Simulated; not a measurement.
# Atomic motion in the optical modes of BiTeBr

BiTeBr, trigonal, space group P3m1 (No. 156). Drawn are two of the zone-centre modes. The arrows give direction and relative size of each atom's displacement. Modes computed with r²SCAN by linear response, at the computed lattice constants.

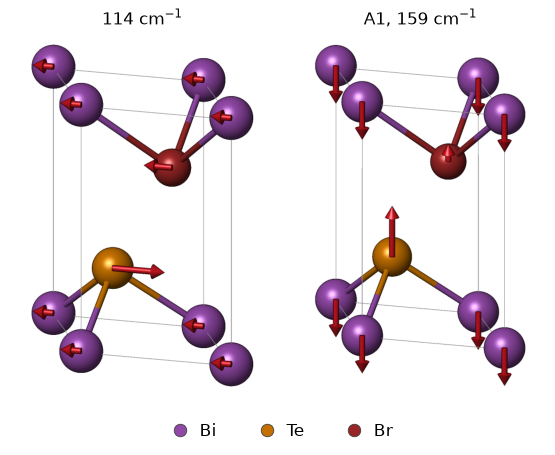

- The mode at 114 cm⁻¹ is twofold, so the motion can also point elsewhere; in it Te has 69 % of the kinetic energy.
- The A1 mode at 159 cm⁻¹: Te has 51 % of the kinetic energy.

Its layers are held together partly by dispersion forces, which r²SCAN leaves out, so spacings and soft modes between them are uncertain.

Cost of the run (DFPT phonons, r2SCAN, BiTeBr, 3 atoms, k-mesh 9×9×4, cutoff 500 eV): 3.6 min of wall time on 4 threads of Arm Neoverse V1, shared host.
